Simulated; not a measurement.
Geometry relaxation, with input and output: V2CuO6 (part 1 of 3)

- system: V2CuO6 (P-1, 9 atoms in the cell)
- method: DFT PBE+U, scalar-relativistic, plane waves, PAW, Ueff = 4 eV on Cu d, spin-polarised

The structure derives from a Materials Project entry. Figures and captions count atoms from 1; the log counts them from 0 in places.

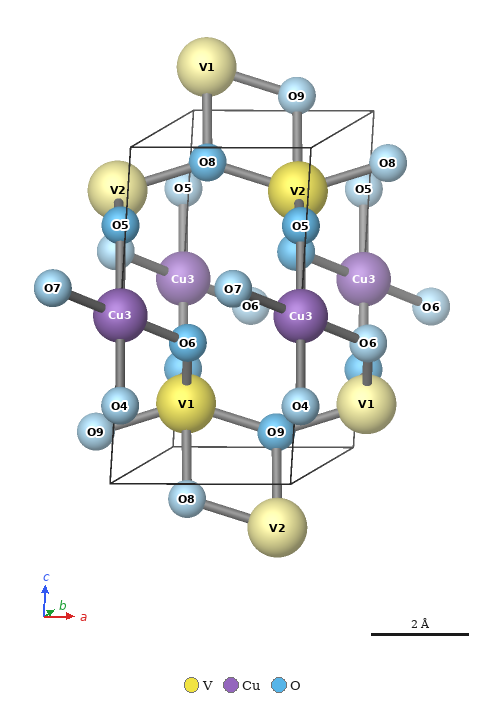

Figure 1. The starting structure (ball-and-stick view of the cell of the calculation, seen slightly off an axis; neighbours outside the cell are drawn fainter; atoms are numbered from 1 in the order of the input). Near neighbours in the crystal (not all of them lie inside the picture): V has 5 O at 1.73 to 2.09 Å; Cu has 4 O at 1.99 to 2.06 Å; O has 1 Cu at 1.99 to 2.06 Å and 1 V at 1.73 to 1.74 Å; O has 3 V at 1.96 to 2.09 Å.

## Key numbers

| quantity | value |
| --- | --- |
| outcome | converged |
| space group (tolerance 0.01 Å) | P-1 (2) |
| electrons treated | 81 |
| free energy | −15856.4480 eV |
| Fermi energy | 4.963 eV |
| gap on the k-point mesh | 1.38 eV |
| net moment of the cell | 1.00 μB |
| integrated absolute moment | 1.06 μB |
| pressure | −0.33 GPa |
| final volume | 123.75 Å³ |
| largest force (length of the vector) at the end, held atoms and coordinates included | 0.024 eV/Å |
| final cell | a = 3.631 Å, b = 5.147 Å, c = 6.905 Å, α = 81.35°, β = 85.86°, γ = 76.08° |
| hardware | 4 threads of AMD EPYC (Zen 3), 189 GiB of memory available, shared host |
| wall time | 7.1 min (CPU time 25 min) |
| peak memory | 1 GiB |

## Input
```yaml
crystal:
  lattice:
    - [3.7287347598, -0.0814037847, 0.0432642111]
    - [1.5812367442, 4.8463642467, -0.2935855435]
    - [0.3869508751, 2.0345806293, 6.6734175215]
  atoms:
    - { symbol: V, position: [0.2051252294, 0.5619723735, 0.1769313474] }
    - { symbol: V, position: [0.7948747706, 0.4380276265, 0.8230686526] }
    - { symbol: Cu, position: [0.0, 0.0, 0.5], spin: 0.7 }
    - { symbol: O, position: [0.0692302865, 0.8816457479, 0.2450785128] }
    - { symbol: O, position: [0.9307697135, 0.1183542521, 0.7549214872] }
    - { symbol: O, position: [0.2848227204, 0.2929596013, 0.3871636992] }
    - { symbol: O, position: [0.7151772796, 0.7070403987, 0.6128363008] }
    - { symbol: O, position: [0.282654312, 0.4449537536, 0.9065041096] }
    - { symbol: O, position: [0.717345688, 0.5550462464, 0.0934958904] }
basis:
  ecutwfc: 420
  ecutrho_ratio: 4
kpoints:
  mp_grid: { grid: [6, 4, 4] }
hamiltonian:
  xc: pbe
  hubbard:
    sites:
      - { species: Cu, l: d, u_eff: 4.0, starting_ns: start.occupation_matrices }
    ns_hold: { iters: 6 }
  pseudopotentials: { kind: paw, frozen_core: stored }
scf:
  occupations: { method: gaussian, width: 0.05 }
  lower_state_search: "off"
output:
  forces: true
  stress: true
  eigenvalues: true
  populations: true
magnetization:
  spin_polarized: true
relax:
  f_tol: 0.04
  max_steps: 40
  cell: { stress_tol: 0.4, fix: [volume] }
```

Launch command:
```bash
dft run input.yaml --threads 4 --pin off --max-ram 10240MiB --backend cpu --events-out ev --progress --plain --runs-dir out
```

## What the program printed
```
V: projections on atomic orbitals take those of the free atom [Ne] 3s2 3p6 3d3 4s2, of charge +0.00 (hamiltonian.pseudopotentials.projection_atoms); the dataset's partial waves leave at most 5.8e-7 of an orbital's norm unspanned inside its sphere
Cu: projections on atomic orbitals take those of the free atom [Ne] 3s2 3p6 3d10 4s1, of charge +0.00 (hamiltonian.pseudopotentials.projection_atoms); the dataset's partial waves leave at most 2.0e-6 of an orbital's norm unspanned inside its sphere
O: projections on atomic orbitals take those of the free atom [He] 2s2 2p4, of charge +0.00 (hamiltonian.pseudopotentials.projection_atoms); the dataset's partial waves leave at most 1.9e-8 of an orbital's norm unspanned inside its sphere
hamiltonian.hubbard.sites[].starting_ns: atoms 2 take their starting occupation matrices from start.occupation_matrices, whose run converged (SHA-256 )
Engine: dft, x86_64-unknown-linux-gnu
Pseudopotentials: kind: paw
Pseudopotential: V, paw, valence charge 13, recommended cutoff 420 eV (normal), V.paw
Pseudopotential: Cu, paw, valence charge 19, recommended cutoff 420 eV (normal), Cu.paw
Pseudopotential: O, paw, valence charge 6, recommended cutoff 420 eV (normal), O.paw
Functional definition: PBE
  parameter kappa = 0.804
  parameter beta = 0.06672455060314922
  exchange = pbe_x(kappa = kappa, mu = beta*pi^2/3)
  correlation = pbe_c(beta = beta)
Crystal: 9 atoms, lattice volume = 123.748 Å³
Basis set: ecut = 420 eV, 2415 PW (Γ), exchange–correlation on 50×72×96 points (8 copies of the dense FFT grid, shifted against one another)
Bands: 50, of which v1, the nominal top of the filled ones, is band 41 counted from 1 (40 counted from 0)
Symmetry: 2 space group operations
Space group: P-1 (ITA 2), of the structure as read, at distance tolerance 5.0e-5 Å
Magnetic group: BNS 2.4 (UNI 4), of the structure as read, at distance tolerance 5.0e-5 Å
k-points: 52 of 96
Non-local potential: V, projectors of the file, l = 0: 3, l = 1: 2, l = 2: 3, l = 3: 1
Non-local potential: Cu, projectors of the file, l = 0: 3, l = 1: 2, l = 2: 3, l = 3: 1
Non-local potential: O, projectors of the file, l = 0: 2, l = 1: 2, l = 2: 1
PAW form: soft (Blöchl's): semilocal exchange-correlation on the pseudo side does not see the compensation charge
PAW one-centre angular grid: V, 590 points (default); XC on 64 Gauss nodes
PAW one-centre angular grid: Cu, 590 points (default); XC on 64 Gauss nodes
PAW one-centre angular grid: O, 110 points (default); XC on 64 Gauss nodes
Initial density: superposition of atomic densities (chi_scale 0.1, normalization cell, long waves kept (reshape's long-wave potential 0.10 eV rms))
Starting moments: Σ|m| = 0.7 μB on 1 of 9 sites
Initial wavefunctions: pseudopotential atomic-orbital guess
Functional: x = pbe(κ = 0.804, μ = 0.2195149727645171), c = pbe(β = 0.06672455060314922)
SCF iter   1: F=—  HF=-15856.692002 eV  |F-HF|=—  |Δ(HF+E_count)|=         —  Δρ=4.59e-2 (↑3.83e-2 ↓4.59e-2)  dr2=1.06e1  dr2_m=1.55e-1  M=1.000 μB ∫|m|=1.016 μB  β_m=0.30  ethr=3.10e-3  ⟨swp⟩=6.0  Hψ=18129  notcnv=0
preconditioner: auto → Resta (q_TF=auto, 2.542 Å⁻¹)  ε∞=10.0  [insulator: Δε(μ)=0.317 eV  Ē_g=8.411 eV  σ=0.050 eV  W_gap=1.00  n_scr=32 (ndim 8)  ℏωp=25.2 eV  f_vac=0.071  D(μ)=0.00/eV (n_scr^D=0)  ε∞_Penn≈10.0]
spin=Collinear: Resta preconditioning applied to the charge; magnetization (m = ρ↑ − ρ↓) channel mixes plain (no charge-response kernel on spin).
SCF iter   2: F=—  HF=-15856.045659 eV  |F-HF|=—  |Δ(HF+E_count)|=   6.46e-1  Δρ=3.20e-2 (↑2.78e-2 ↓3.20e-2)  dr2=3.41e0  dr2_m=1.10e-1  M=1.000 μB ∫|m|=1.031 μB  β_m=1.00  ethr=3.10e-3  ⟨swp⟩=2.1  Hψ=8694  notcnv=0  defer=291
SCF iter   3: F=—  HF=-15855.786662 eV  |F-HF|=—  |Δ(HF+E_count)|=   2.59e-1  Δρ=1.64e-2 (↑1.64e-2 ↓1.58e-2)  dr2=1.30e0  dr2_m=1.81e-3  M=1.000 μB ∫|m|=1.054 μB  β_m=0.30  ethr=3.10e-3  ⟨swp⟩=2.0  Hψ=7721  notcnv=0  defer=292
SCF iter   4: F=—  HF=-15855.736399 eV  |F-HF|=—  |Δ(HF+E_count)|=   5.03e-2  Δρ=8.07e-3 (↑5.86e-3 ↓8.07e-3)  dr2=1.63e-1  dr2_m=7.97e-3  M=1.000 μB ∫|m|=1.053 μB  β_m=0.30  ethr=1.61e-3  ⟨swp⟩=2.0  Hψ=8880  notcnv=0  defer=296
SCF iter   5: F=—  HF=-15855.755070 eV  |F-HF|=—  |Δ(HF+E_count)|=   1.87e-2  Δρ=4.67e-3 (↑4.32e-3 ↓4.67e-3)  dr2=6.87e-2  dr2_m=3.12e-4  M=1.000 μB ∫|m|=1.058 μB  β_m=1.00  ethr=2.02e-4  ⟨swp⟩=2.0  Hψ=7999  notcnv=0  defer=296
SCF iter   6: F=—  HF=-15855.776567 eV  |F-HF|=—  |Δ(HF+E_count)|=   2.15e-2  Δρ=2.52e-3 (↑2.52e-3 ↓2.43e-3)  dr2=3.22e-2  dr2_m=4.39e-5  M=1.000 μB ∫|m|=1.062 μB  β_m=1.00  ethr=8.48e-5  ⟨swp⟩=2.3  Hψ=6642  notcnv=0  defer=296
SCF iter   7: F=—  HF=-15855.789112 eV  |F-HF|=—  |Δ(HF+E_count)|=   1.25e-2  Δρ=1.29e-3 (↑1.19e-3 ↓1.29e-3)  dr2=6.11e-3  dr2_m=4.87e-5  M=1.000 μB ∫|m|=1.063 μB  β_m=0.30  ethr=3.97e-5  ⟨swp⟩=2.2  Hψ=8066  notcnv=0  defer=296
Mixer restart at iter 7: flushing history
SCF iter   8: F=—  HF=-15855.798798 eV  |F-HF|=—  |Δ(HF+E_count)|=         —  Δρ=9.76e-4 (↑5.09e-4 ↓9.76e-4)  dr2=2.33e-3  dr2_m=1.20e-4  M=1.000 μB ∫|m|=1.062 μB  β_m=0.30  ethr=7.55e-6  ⟨swp⟩=2.0  Hψ=9268  notcnv=0  defer=298
SCF iter   9: F=—  HF=-15855.800206 eV  |F-HF|=—  |Δ(HF+E_count)|=   1.41e-3  Δρ=4.99e-4 (↑3.84e-4 ↓4.99e-4)  dr2=9.54e-4  dr2_m=3.02e-5  M=1.000 μB ∫|m|=1.063 μB  β_m=1.00  ethr=2.88e-6  ⟨swp⟩=1.0  Hψ=4990  notcnv=0  defer=298
SCF iter  10: F=—  HF=-15855.801053 eV  |F-HF|=—  |Δ(HF+E_count)|=   8.46e-4  Δρ=2.23e-4 (↑2.23e-4 ↓2.03e-4)  dr2=3.13e-4  dr2_m=1.07e-5  M=1.000 μB ∫|m|=1.064 μB  β_m=1.00  ethr=1.18e-6  ⟨swp⟩=2.7  Hψ=8445  notcnv=0  defer=298
SCF iter  11: F=—  HF=-15855.801586 eV  |F-HF|=—  |Δ(HF+E_count)|=   5.33e-4  Δρ=2.86e-4 (↑1.33e-4 ↓2.86e-4)  dr2=1.76e-4  dr2_m=1.44e-5  M=1.000 μB ∫|m|=1.064 μB  β_m=1.00  ethr=3.86e-7  ⟨swp⟩=2.0  Hψ=6966  notcnv=0  defer=298
SCF iter  12: F=—  HF=-15855.801876 eV  |F-HF|=—  |Δ(HF+E_count)|=   2.90e-4  Δρ=2.07e-4 (↑1.24e-4 ↓2.07e-4)  dr2=1.12e-4  dr2_m=2.87e-6  M=1.000 μB ∫|m|=1.064 μB  β_m=1.00  ethr=2.18e-7  ⟨swp⟩=2.0  Hψ=6968  notcnv=0  defer=298
SCF iter  13: F=—  HF=-15855.801994 eV  |F-HF|=—  |Δ(HF+E_count)|=   1.19e-4  Δρ=1.90e-4 (↑1.12e-4 ↓1.90e-4)  dr2=6.96e-5  dr2_m=2.66e-6  M=1.000 μB ∫|m|=1.064 μB  β_m=0.30  ethr=1.39e-7  ⟨swp⟩=2.0  Hψ=7560  notcnv=0  defer=298
Mixer restart at iter 13: flushing history
spin-set hold released at iteration 13 (site moments contracting): the magnetisation degrees of freedom join the quasi-Newton model from the next iteration; the mixer history was flushed
SCF iter  14: F=—  HF=-15855.802074 eV  |F-HF|=—  |Δ(HF+E_count)|=   7.97e-5  Δρ=6.63e-5 (↑6.63e-5 ↓6.59e-5)  dr2=1.51e-5  dr2_m=7.15e-7  M=1.000 μB ∫|m|=1.064 μB  β_m=0.63  ethr=8.59e-8  ⟨swp⟩=2.4  Hψ=7668  notcnv=0  defer=298
SCF iter  15: F=—  HF=-15855.802202 eV  |F-HF|=—  |Δ(HF+E_count)|=   1.28e-4  Δρ=2.05e-4 (↑1.39e-4 ↓2.05e-4)  dr2=1.02e-4  dr2_m=1.94e-6  M=1.000 μB ∫|m|=1.065 μB  β_m=0.53  ethr=1.87e-8  ⟨swp⟩=2.5  Hψ=9218  notcnv=0  defer=298
SCF iter  16: F=—  HF=-15855.802196 eV  |F-HF|=—  |Δ(HF+E_count)|=   6.51e-6  Δρ=9.56e-5 (↑6.54e-5 ↓9.56e-5)  dr2=2.03e-5  dr2_m=2.74e-6  M=1.000 μB ∫|m|=1.065 μB  β_m=0.66  ethr=1.87e-8  ⟨swp⟩=2.2  Hψ=9164  notcnv=0  defer=298
SCF iter  17: F=—  HF=-15855.802204 eV  |F-HF|=—  |Δ(HF+E_count)|=   8.29e-6  Δρ=1.13e-4 (↑5.84e-5 ↓1.13e-4)  dr2=3.35e-5  dr2_m=1.48e-6  M=1.000 μB ∫|m|=1.065 μB  β_m=0.56  ethr=1.87e-8  ⟨swp⟩=2.0  Hψ=7219  notcnv=0  defer=298
SCF iter  18: F=—  HF=-15855.802203 eV  |F-HF|=—  |Δ(HF+E_count)|=   1.06e-6  Δρ=1.73e-5 (↑7.92e-6 ↓1.73e-5)  dr2=4.28e-7  dr2_m=7.32e-8  M=1.000 μB ∫|m|=1.065 μB  β_m=0.70  ethr=1.87e-8  ⟨swp⟩=2.0  Hψ=8987  notcnv=0  defer=298
SCF iter  19: F=—  HF=-15855.802204 eV  |F-HF|=—  |Δ(HF+E_count)|=   1.38e-6  Δρ=2.56e-5 (↑6.52e-6 ↓2.56e-5)  dr2=7.12e-7  dr2_m=1.63e-7  M=1.000 μB ∫|m|=1.065 μB  β_m=0.70  ethr=5.29e-10  ⟨swp⟩=2.0  Hψ=8328  notcnv=0  defer=298
SCF iter  20: F=—  HF=-15855.802205 eV  |F-HF|=—  |Δ(HF+E_count)|=   3.63e-7  Δρ=2.24e-5 (↑7.81e-6 ↓2.24e-5)  dr2=8.44e-7  dr2_m=8.93e-8  M=1.000 μB ∫|m|=1.065 μB  β_m=0.77  ethr=5.29e-10  ⟨swp⟩=2.0  Hψ=7860  notcnv=0  defer=298
SCF iter  21: F=-15855.802204 eV  HF=-15855.802205 eV  |F-HF|=1.07e-7  |Δ(HF+E_count)|=   3.08e-8  Δρ=4.42e-6 (↑4.42e-6 ↓4.40e-6)  dr2=9.39e-8  dr2_m=1.33e-9  M=1.000 μB ∫|m|=1.065 μB  ethr=1.23e-10  ⟨swp⟩=8.4  Hψ=21427  notcnv=0
SCF 1 converged in 21 iterations: F = -15855.802204 eV  dr2 = 9.39e-8
  greatest PAW one-centre occupation: 1.000 electrons in one spin orbital (limit 2), on the Cu atom at site 2 (counted from 0), in its partial waves of l = 0
relax step   1: F+E_penalty+E_count = -15855.80220444 eV  Δ(F+E_penalty+E_count) = +0.000e0 eV  max|allowed force component| = 1.790e0 eV/Å  Δτ_max = 0.0000 Å  P = -13.945 GPa  Ω = 123.748 Å³  fix = [volume]  reactions: volume -13.945 GPa  (21 SCF iters, dr2 threshold 1.00e-7 eV, accepted)
Basis set: ecut = 420 eV, 2419 PW (Γ), exchange–correlation on 50×72×96 points (8 copies of the dense FFT grid, shifted against one another)
Initial density: handed on by an earlier stage of this run
Starting moments: Σ|m| = 0.7 μB on 1 of 9 sites; this step starts from the density that it was given
Initial wavefunctions: those handed on with the density
iter 1 solved again at ethr=9.93e-5 eV; its pass at ethr=3.10e-3 eV (dr2=8.04e-2 eV) is discarded
```
